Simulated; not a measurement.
**Polarisability and absorbance of two-dimensional Si (model structure)**

A sheet has no bulk dielectric constant, so the results for Si (model structure) are given per area. The cell was made here by substitution or stacking, whether or not such a phase is known.

Calculated with an electronic-structure code; DFT, PBE, plane-wave PAW, default files, scalar-relativistic, independent-particle optical response without local fields.

## Step 1: The structure

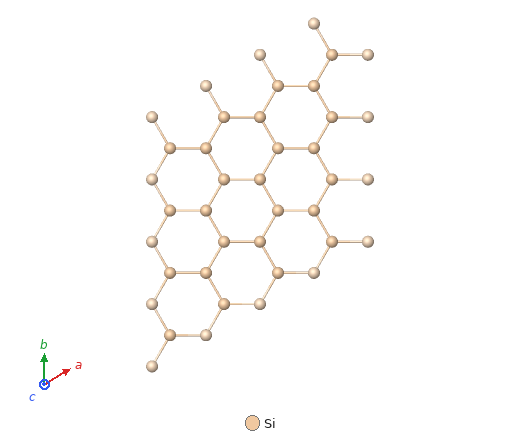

The starting structure, seen from above (silicon light orange). 3×3×1 cells are drawn. Some periodic images of atoms are drawn too.

The cell holds 2 atoms: 2 Si. Its edges and angles: a = 3.494 Å, b = 3.494 Å, c = 23.896 Å, α = 90.0°, β = 90.0°, γ = 60.0°. All C replaced by Si in a single layer of C. Vacuum lies along c. The height across the vacuum is the one that the program set for its solve, not the one typed.

## Step 2: Relaxation

Spectra hang on bond lengths, so the cell is first brought to its minimum.

This step: DFT, PBE, plane-wave PAW, default files, scalar-relativistic, relaxation.

The input, input.yaml:

```yaml
crystal:
  lattice:
    - [3.49375, 0.0, 0.0]
    - [1.746875, 3.02567626, 0.0]
    - [0.0, 0.0, 16.03395]
  atoms:
    - { symbol: Si, position: [0.0, 0.0, 0.49850251] }
    - { symbol: Si, position: [0.66666667, 0.66666667, 0.50149749] }
  periodic: [true, true, false]
kpoints:
  mp_grid: { grid: [9, 9, 1] }
scf:
  occupations: { method: fermi_dirac, width: 0.05 }
hamiltonian:
  xc: pbe
  pseudopotentials: { kind: paw }
output:
  forces: true
  stress: true
relax:
  f_tol: 0.02
  max_steps: 50
  cell: {}
```

Launch:

```console
$ dft run input.yaml --threads 4 --pin off --max-ram 8192MiB --backend cpu --events-out ev --progress --plain --runs-dir out
```

Numbers of over 12 decimals in the logs are rounded to 6 here.

What it wrote:

```text
Warning: crystal.periodic: the lattice vector that does not repeat stood 0.000° off the slab's normal, 16.034 Å along it as the deck builds it. The run solves the slab on a vector along the normal, 23.896 Å long, with every atom where it was (on the deck's vector they left 15.99 Å outside them, and the widest stretch free of ions among them is 0.05 Å). A fractional position that the run reports is one of the run's ce [...]
crystal.periodic: the lattice vector that does not repeat stood 0.000° off the slab's normal, 16.034 Å along it as the deck builds it. The run solves the slab on a vector along the normal, 23.896 Å long, with every atom where it was (on the deck's vector they left 15.99 Å outside them, and the widest stretch free of ions among them is 0.05 Å). A fractional position that the run reports is one of the run's cell, which [...]
Engine: dft, aarch64-unknown-linux-gnu
Pseudopotentials: kind: paw
Pseudopotential: Si, paw, valence charge 4, recommended cutoff 420 eV (normal), Si.paw
Functional definition: PBE
  parameter kappa = 0.804
  parameter beta = 0.066725
  exchange = pbe_x(kappa = kappa, mu = beta*pi^2/3)
  correlation = pbe_c(beta = beta)
Crystal: 2 atoms, lattice volume = 252.604 Å³
Basis set: ecut = 420 eV, 4921 PW (Γ), exchange–correlation on 48×48×320 points (8 copies of the dense FFT grid, shifted against one another)
Bands: 8, of which v1, the nominal top of the filled ones, is band 4 counted from 1 (3 counted from 0)
Symmetry: 12 space group operations
Space group: P-3m1 (ITA 164), of the structure as read, at distance tolerance 6.3e-5 Å
k-points: 12 of 81
Non-local potential: Si, projectors of the file, l = 0: 2, l = 1: 2, l = 2: 2
PAW form: soft (Blöchl's): semilocal exchange-correlation on the pseudo side does not see the compensation charge
PAW one-centre angular grid: Si, 110 points (default); XC on 64 Gauss nodes
Initial density: superposition of atomic densities (neutral atoms: chi_scale 0, normalization atom), corrected by the library's trained network
Initial wavefunctions: pseudopotential atomic-orbital guess
Functional: x = pbe(κ = 0.804, μ = 0.219515), c = pbe(β = 0.066725)
SCF iter   1: F=—  HF=-1268.783633 eV  |F-HF|=—  |Δ(HF+E_count)|=         —  Δρ=8.79e-4  dr2=2.49e-3  ethr=1.77e-3  ⟨swp⟩=11.5  Hψ=1308  notcnv=0
preconditioner: auto → LDOS  [insulator: Δε(μ)=0.980 eV  Ē_g=9.497 eV  σ=0.050 eV  W_gap=0.50  n_scr=10 (ndim 8)  ℏωp=6.6 eV  f_vac=0.786  D(μ)=0.49/eV (n_scr^D=4)  ε∞_Penn≈1.5  β→1.0]
SCF iter   2: F=—  HF=-1268.788773 eV  |F-HF|=—  |Δ(HF+E_count)|=   5.14e-3  Δρ=1.56e-4  dr2=4.60e-5  ethr=3.11e-5  ⟨swp⟩=4.5  Hψ=374  notcnv=0
SCF iter   3: F=—  HF=-1268.788812 eV  |F-HF|=—  |Δ(HF+E_count)|=   3.90e-5  Δρ=2.78e-5  dr2=2.88e-6  ethr=5.75e-7  ⟨swp⟩=3.1  Hψ=206  notcnv=0
SCF iter   4: F=—  HF=-1268.788813 eV  |F-HF|=—  |Δ(HF+E_count)|=   1.13e-6  Δρ=8.61e-6  dr2=2.02e-7  ethr=3.59e-8  ⟨swp⟩=3.1  Hψ=172  notcnv=0
iter 5 did not close the SCF: its close was put off for the readings that it lacked (scf_convergence_deferred on its scf_iter line)
SCF iter   5: F=-1268.788814 eV  HF=-1268.788814 eV  |F-HF|=8.00e-8  |Δ(HF+E_count)|=   1.01e-6  Δρ=1.55e-6  dr2=1.04e-8  ethr=2.52e-9  ⟨swp⟩=3.1  Hψ=167  notcnv=0
SCF iter   6: F=-1268.788814 eV  HF=-1268.788814 eV  |F-HF|=2.56e-9  |Δ(HF+E_count)|=   8.14e-8  Δρ=2.69e-7  dr2=2.27e-10  ethr=1.30e-10  ⟨swp⟩=3.5  Hψ=441  notcnv=0
SCF 1 converged in 6 iterations: F = -1268.788814 eV  dr2 = 2.27e-10
  greatest PAW one-centre occupation: 0.688 electrons in one spin orbital (limit 2), on the Si atom at site 1 (counted from 0), in its partial waves of l = 0
relax step   1: F+E_penalty+E_count = -1268.78881428 eV  Δ(F+E_penalty+E_count) = +0.000e0 eV  max|allowed force component| = 2.731e-1 eV/Å  Δτ_max = 0.0000 Å  P = +22.948 N/m  Ω = 252.604 Å³  fix = [c, alpha, beta]  reactions: c +0.000 N/m  (6 SCF iters, dr2 threshold 1.00e-7 eV, accepted)
Crystal: 2 atoms, lattice volume = 277.857 Å³
Basis set: ecut = 420 eV, 5395 PW (Γ), exchange–correlation on 48×48×320 points (8 copies of the dense FFT grid, shifted against one another)
Initial density: handed on by an earlier stage of this run
Initial wavefunctions: those handed on with the density
iter 1 solved again at ethr=1.20e-3 eV; its pass at ethr=3.10e-3 eV (dr2=9.57e-2 eV) is discarded
SCF iter   1: F=—  HF=-1269.901953 eV  |F-HF|=—  |Δ(HF+E_count)|=         —  Δρ=4.16e-3  dr2=9.45e-2  ethr=1.20e-3  ⟨swp⟩=1.9  Hψ=1216  notcnv=0
preconditioner: auto → LDOS  [metal: Δε(μ)=0.000 eV  Ē_g=8.921 eV  σ=0.050 eV  W_gap=0.00  n_scr=10 (ndim 8)  ℏωp=6.3 eV  f_vac=0.775  D(μ)=0.49/eV (n_scr^D=4)  β→1.0]
SCF iter   2: F=—  HF=-1269.858653 eV  |F-HF|=—  |Δ(HF+E_count)|=   4.33e-2  Δρ=1.60e-3  dr2=7.84e-3  ethr=1.18e-3  ⟨swp⟩=3.5  Hψ=254  notcnv=0
SCF iter   3: F=—  HF=-1269.857527 eV  |F-HF|=—  |Δ(HF+E_count)|=   1.13e-3  Δρ=1.71e-4  dr2=1.10e-4  ethr=9.80e-5  ⟨swp⟩=3.4  Hψ=307  notcnv=0
SCF iter   4: F=—  HF=-1269.857516 eV  |F-HF|=—  |Δ(HF+E_count)|=   1.04e-5  Δρ=2.56e-5  dr2=2.20e-6  ethr=1.37e-6  ⟨swp⟩=3.1  Hψ=195  notcnv=0
SCF iter   5: F=-1269.857519 eV  HF=-1269.857519 eV  |F-HF|=1.10e-7  |Δ(HF+E_count)|=   2.86e-6  Δρ=3.90e-6  dr2=4.86e-8  ethr=2.50e-9  ⟨swp⟩=7.5  Hψ=447  notcnv=0
SCF 2 converged in 5 iterations: F = -1269.857519 eV  dr2 = 4.86e-8
  greatest PAW one-centre occupation: 0.661 electrons in one spin orbital (limit 2), on the Si atom at site 1 (counted from 0), in its partial waves of l = 0
relax step   2: F+E_penalty+E_count = -1269.85751942 eV  Δ(F+E_penalty+E_count) = -1.069e0 eV  max|allowed force component| = 2.028e-1 eV/Å  Δτ_max = 0.0136 Å  P = +10.277 N/m  Ω = 277.857 Å³  energy of the carried Pulay correction = -5.365e-4 eV  fix = [c, alpha, beta]  reactions: c +0.000 N/m  (5 SCF iters, dr2 threshold 2.00e-7 eV, accepted)
Crystal: 2 atoms, lattice volume = 301.268 Å³
Basis set: ecut = 420 eV, 5911 PW (Γ), exchange–correlation on 48×48×320 points (8 copies of the dense FFT grid, shifted against one another)
iter 1 solved again at ethr=7.31e-4 eV; its pass at ethr=3.10e-3 eV (dr2=5.85e-2 eV) is discarded
SCF iter   1: F=—  HF=-1270.278750 eV  |F-HF|=—  |Δ(HF+E_count)|=         —  Δρ=3.21e-3  dr2=5.82e-2  ethr=7.31e-4  ⟨swp⟩=2.2  Hψ=1176  notcnv=0
preconditioner: auto → LDOS  [metal: Δε(μ)=0.000 eV  Ē_g=8.613 eV  σ=0.050 eV  W_gap=0.00  n_scr=10 (ndim 8)  ℏωp=6.1 eV  f_vac=0.770  D(μ)=0.49/eV (n_scr^D=4)  β→1.0]
SCF iter   2: F=—  HF=-1270.252859 eV  |F-HF|=—  |Δ(HF+E_count)|=   2.59e-2  Δρ=1.17e-3  dr2=4.83e-3  ethr=7.27e-4  ⟨swp⟩=3.3  Hψ=260  notcnv=0
SCF iter   3: F=—  HF=-1270.252011 eV  |F-HF|=—  |Δ(HF+E_count)|=   8.48e-4  Δρ=1.20e-4  dr2=5.75e-5  ethr=6.04e-5  ⟨swp⟩=2.8  Hψ=286  notcnv=0
SCF iter   4: F=—  HF=-1270.251994 eV  |F-HF|=—  |Δ(HF+E_count)|=   1.67e-5  Δρ=2.51e-5  dr2=2.57e-6  ethr=7.19e-7  ⟨swp⟩=3.1  Hψ=187  notcnv=0
SCF iter   5: F=-1270.251997 eV  HF=-1270.251996 eV  |F-HF|=6.96e-8  |Δ(HF+E_count)|=   1.99e-6  Δρ=3.26e-6  dr2=4.27e-8  ethr=2.50e-9  ⟨swp⟩=7.2  Hψ=434  notcnv=0
SCF 3 converged in 5 iterations: F = -1270.251997 eV  dr2 = 4.27e-8
  greatest PAW one-centre occupation: 0.644 electrons in one spin orbital (limit 2), on the Si atom at site 1 (counted from 0), in its partial waves of l = 0
relax step   3: F+E_penalty+E_count = -1270.25199651 eV  Δ(F+E_penalty+E_count) = -3.945e-1 eV  max|allowed force component| = 1.608e-1 eV/Å  Δτ_max = 0.0308 Å  P = +2.821 N/m  Ω = 301.268 Å³  energy of the carried Pulay correction = -9.905e-4 eV  fix = [c, alpha, beta]  reactions: c +0.000 N/m  (5 SCF iters, dr2 threshold 2.00e-7 eV, accepted)
[...]
relax step   4: F+E_penalty+E_count = -1270.32182193 eV  Δ(F+E_penalty+E_count) = -6.983e-2 eV  max|allowed force component| = 1.471e-1 eV/Å  Δτ_max = 0.1058 Å  P = +0.670 N/m  Ω = 307.964 Å³  energy of the carried Pulay correction = -1.113e-3 eV  fix = [c, alpha, beta]  reactions: c +0.000 N/m  (5 SCF iters, dr2 threshold 2.00e-7 eV, accepted)
[...]
relax step   5: F+E_penalty+E_count = -1270.20130668 eV  Δ(F+E_penalty+E_count) = +1.205e-1 eV  max|allowed force component| = 9.788e-1 eV/Å  Δτ_max = 0.1960 Å  P = -1.754 N/m  Ω = 313.465 Å³  energy of the carried Pulay correction = -1.212e-3 eV  fix = [c, alpha, beta]  (5 SCF iters, dr2 threshold 2.00e-7 eV, rejected (line search))
[...]
relax step   6: F+E_penalty+E_count = -1270.33171192 eV  Δ(F+E_penalty+E_count) = -9.890e-3 eV  max|allowed force component| = 8.638e-4 eV/Å  Δτ_max = 0.0559 Å  P = +0.125 N/m  Ω = 308.389 Å³  energy of the carried Pulay correction = -1.121e-3 eV  fix = [c, alpha, beta]  reactions: c +0.000 N/m  (7 SCF iters, accepted)
[...]
relax step   7: F+E_penalty+E_count = -1270.33183209 eV  Δ(F+E_penalty+E_count) = -1.202e-4 eV  max|allowed force component| = 4.239e-4 eV/Å  Δτ_max = 0.0020 Å  P = +0.012 N/m  Ω = 309.138 Å³  energy of the carried Pulay correction = -1.135e-3 eV  fix = [c, alpha, beta]  reactions: c +0.000 N/m  (4 SCF iters, dr2 threshold 3.88e-8 eV, accepted)
[...]
relax step   8: F+E_penalty+E_count = -1270.33716610 eV  Δ(F+E_penalty+E_count) = -5.334e-3 eV  max|allowed force component| = 5.446e-4 eV/Å  Δτ_max = 0.0000 Å  P = +0.078 N/m  Ω = 309.138 Å³  fix = [c, alpha, beta]  reactions: c +0.000 N/m  stress off target by 7.75e-2 N/m on what of the cell is left free  SCF on the basis re-selected at this cell (its energy is not comparable with the rows above)  (5 SCF iters)
[...]
relax step   9: F+E_penalty+E_count = -1270.33721213 eV  Δ(F+E_penalty+E_count) = -4.603e-5 eV  max|allowed force component| = 8.928e-7 eV/Å  Δτ_max = 0.0017 Å  P = +0.005 N/m  Ω = 309.649 Å³  energy of the carried Pulay correction = -1.002e-5 eV  fix = [c, alpha, beta]  reactions: c +0.000 N/m  (4 SCF iters, dr2 threshold 1.49e-8 eV, accepted)
iter 1 solved again at ethr=7.92e-7 eV; its pass at ethr=3.10e-3 eV (dr2=6.34e-5 eV) is discarded
SCF iter   1: F=—  HF=-1270.337194 eV  |F-HF|=—  |Δ(HF+E_count)|=         —  Δρ=1.41e-6  dr2=3.45e-9  ethr=7.92e-7  ⟨swp⟩=4.8  Hψ=1672  notcnv=0
eigensolver tolerance schedule: the retry pair's looser diagonalisation over-reported the residual by 18359.20 of it (diagonalisation noise at an unbounded share of the residual, at the tolerance the schedule requests for it); recorded, not acted on — ethr = c·dr2/N_el stays at c = 1.0e-1
preconditioner: auto → LDOS  [insulator: Δε(μ)=0.739 eV  Ē_g=8.415 eV  σ=0.050 eV  W_gap=0.50  n_scr=10 (ndim 8)  ℏωp=6.0 eV  f_vac=0.761  D(μ)=0.49/eV (n_scr^D=4)  ε∞_Penn≈1.5  β→1.0]
SCF iter   2: F=—  HF=-1270.337225 eV  |F-HF|=—  |Δ(HF+E_count)|=   3.14e-5  Δρ=1.06e-6  dr2=2.62e-9  ethr=4.32e-11  ⟨swp⟩=5.3  Hψ=292  notcnv=0
SCF iter   3: F=—  HF=-1270.337225 eV  |F-HF|=—  |Δ(HF+E_count)|=   5.74e-8  Δρ=4.53e-7  dr2=4.53e-10  ethr=3.28e-11  ⟨swp⟩=1.0  Hψ=96  notcnv=0
SCF iter   4: F=—  HF=-1270.337225 eV  |F-HF|=—  |Δ(HF+E_count)|=   5.91e-8  Δρ=3.04e-7  dr2=2.55e-10  ethr=5.66e-12  ⟨swp⟩=2.2  Hψ=151  notcnv=0
SCF iter   5: F=—  HF=-1270.337225 eV  |F-HF|=—  |Δ(HF+E_count)|=   2.33e-9  Δρ=1.44e-7  dr2=5.03e-11  ethr=3.19e-12  ⟨swp⟩=2.2  Hψ=123  notcnv=0
SCF iter   6: F=-1270.337225 eV  HF=-1270.337225 eV  |F-HF|=5.05e-10  |Δ(HF+E_count)|=   1.94e-9  Δρ=3.48e-8  dr2=2.60e-12  ethr=1.00e-12  ⟨swp⟩=8.3  Hψ=482  notcnv=0
SCF 10 converged in 6 iterations: F = -1270.337225 eV  dr2 = 2.60e-12
relax step  10: F+E_penalty+E_count = -1270.33722516 eV  Δ(F+E_penalty+E_count) = -1.303e-5 eV  max|allowed force component| = 6.013e-6 eV/Å  Δτ_max = 0.0000 Å  P = +0.005 N/m  Ω = 309.649 Å³  fix = [c, alpha, beta]  reactions: c +0.000 N/m  stress off target by 5.20e-3 N/m on what of the cell is left free  SCF on the basis re-selected at this cell (its energy is not comparable with the rows above)  (6 SCF iters)
basis re-selected at this cell: Δ(F+E_penalty+E_count) = -1.303e-5 eV, ΔP = +0.000 N/m vs the last step (what re-selecting the basis moved, of the pressure what is left beyond the Pulay correction that the steps carried, after the strain that the cell walked since its last selection, with what the two solves' SCF thresholds leave and, on support functions, any second-order correction that the steps lacked; it is no m [...]
SCF converged after 6 iterations
Free energy (F): -1270.337225 eV
Harris-Foulkes:  -1270.337225 eV  (|F-HF|=5.05e-10)
Internal energy: -1270.333801 eV  (E = F + TS)
E sigma→0 (E₀):  -1270.335513 eV
Entropy (-TS):   -0.003424 eV (-1.712 meV/atom)
Fermi energy:    -4.597696 eV
--- Per-component energies (eV) ---
  E_band       = -76.302581
  E_kinetic    = 77.658749
  E_local      = -2387.619751  (includes V_loc(G=0)·N_el)
  E_nonlocal   = 52.292170
  E_hartree    = 1138.443000
  E_xc         = -108.474594
  E_vxc        = -90.804820  (∫ρ·V_xc dr)
  E_paw        = -1025.329912  (= ΣΔE_a)
  E_vpaw       = -4.714951  (= ΣTr[D̂ρ^β])
  E_aug_tail   = 0.000013  (compensation charges beyond the density's cutoff)
  E_ewald      = 982.696524
  E_smearing   = -0.003424  (= −TS)
  E_closure    = -0.000000  (closes the sum)
  Σ components = -1270.337225   (vs F -1270.337225, Δ=0.00e0)
--- Forces (eV/Å), atoms counted from 1 ---
  atom   1  Si     0.00000000     0.00000000     0.00000601
  atom   2  Si    -0.00000000    -0.00000000    -0.00000601
  max |Σ_I F_I| component: 9.25e-18 eV/Å
--- 2D stress c σ (N/m, compression-positive) ---
        0.005197      -0.000000      -0.000000
       -0.000000       0.005197      -0.000000
       -0.000000      -0.000000       0.000000
  P = ½ c Tr σ = 0.0052 N/m
--- Relaxed structure (8 steps of the walk, 7 accepted, 2 SCFs on fresh bases) ---
  F+E_penalty+E_count = -1270.33722516 eV   max|allowed force component| = 6.013e-6 eV/Å   (the final SCF, on the basis selected at the relaxed cell)
  cell:  # Å, volume = 309.6489 Å³
    - [3.868178, 0.0, 0]
    - [1.934089, 3.349940, 0]
    - [0, 0, 23.896042719142]
  atoms:
    - { symbol: Si, position: [-3.5569757499831755e-17, 1.156482248386155e-18, 0.326017] }
    - { symbol: Si, position: [0.666667, 0.666667, 0.344971] }
```

The job ended after 4.4 s (4 threads of Arm Neoverse V2, shared host; peak memory 0.46 GiB).

With the open boundary the program solves in a cell lengthened to 23.9 Å along the normal; volumes below are of that cell.

The steps of the relaxation:

```
step  energy less that of the first step (eV)  largest force component (eV/Å)  volume (Å³)
   1                                   0.0000                          0.2731       252.60
   2                                  -1.0687                          0.2028       277.86
   3                                  -1.4632                          0.1608       301.27
   4                                  -1.5330                          0.1471       307.96
   5                                  -1.4125                          0.9788       313.46
   6                                  -1.5429                          0.0009       308.39
   7                                  -1.5430                          0.0004       309.14
  8*                                  -1.5484                          0.0005       309.14
   9                                  -1.5484                          0.0000       309.65
 10*                                  -1.5484                          0.0000       309.65
```

Relaxation steps marked * repeat the geometry before them on a plane-wave basis chosen anew for their cell, so energy and pressure can jump there. Relaxation step 5 was tried and not accepted.

Forces are held to the 12 operations that the run works with; a distortion that breaks them can't arise in this run.

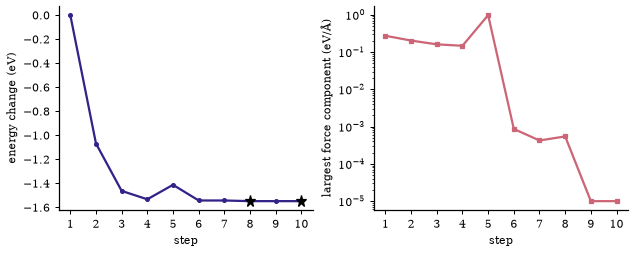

Energy and largest force along the relaxation. Stars mark steps on a basis chosen anew.

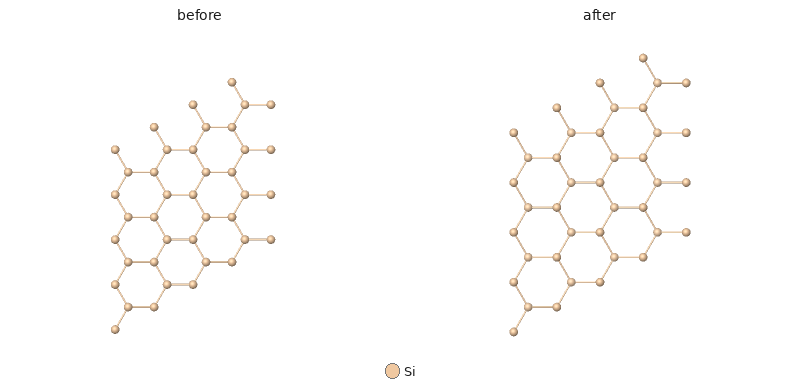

Before and after, at one scale.

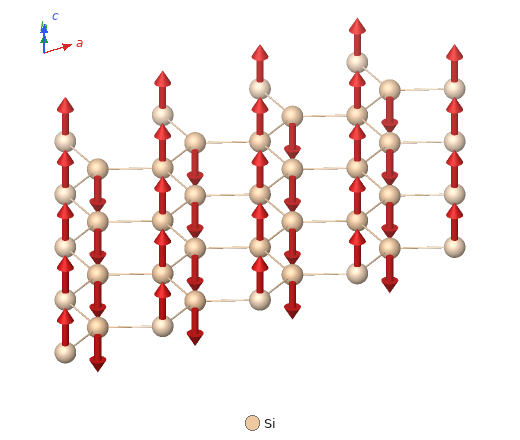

Displacements in the relaxation, exaggerated, measured against the changing cell; the longest in the cell stands for 0.20 Å. 3×3×1 cells are drawn. Some periodic images of atoms are drawn too.

```
cell as run  before  after   change
      a (Å)   3.494  3.868  +10.7 %
      b (Å)   3.494  3.868  +10.7 %
```

The atoms that moved most (Å, along periodic axes as changes of fractional coordinates times the final cell, across vacuum about the mean position):

```
atom     dx     dy      dz  length
 Si1  0.000  0.000  -0.202   0.202
 Si2  0.000  0.000   0.202   0.202
```

Final coordinates:

```xyz
2
Lattice="3.8682 0.0000 0.0000 1.9341 3.3499 0.0000 0.0000 0.0000 23.8960" Properties=species:S:1:pos:R:3
Si    0.0000    0.0000    7.7905
Si    3.8682    2.2333    8.2434
```

(Part 1 of 2 ends here.)

[Logs are printed without paths, hosts, clocks, repeated set-up lines and the standing remarks that a program may print on its own settings, such as how far it seeks lower states.]

[Hosts, paths, dates, database ids (printed as entryN), source tags and the programs' standing remarks are cut or masked in the printed files.]
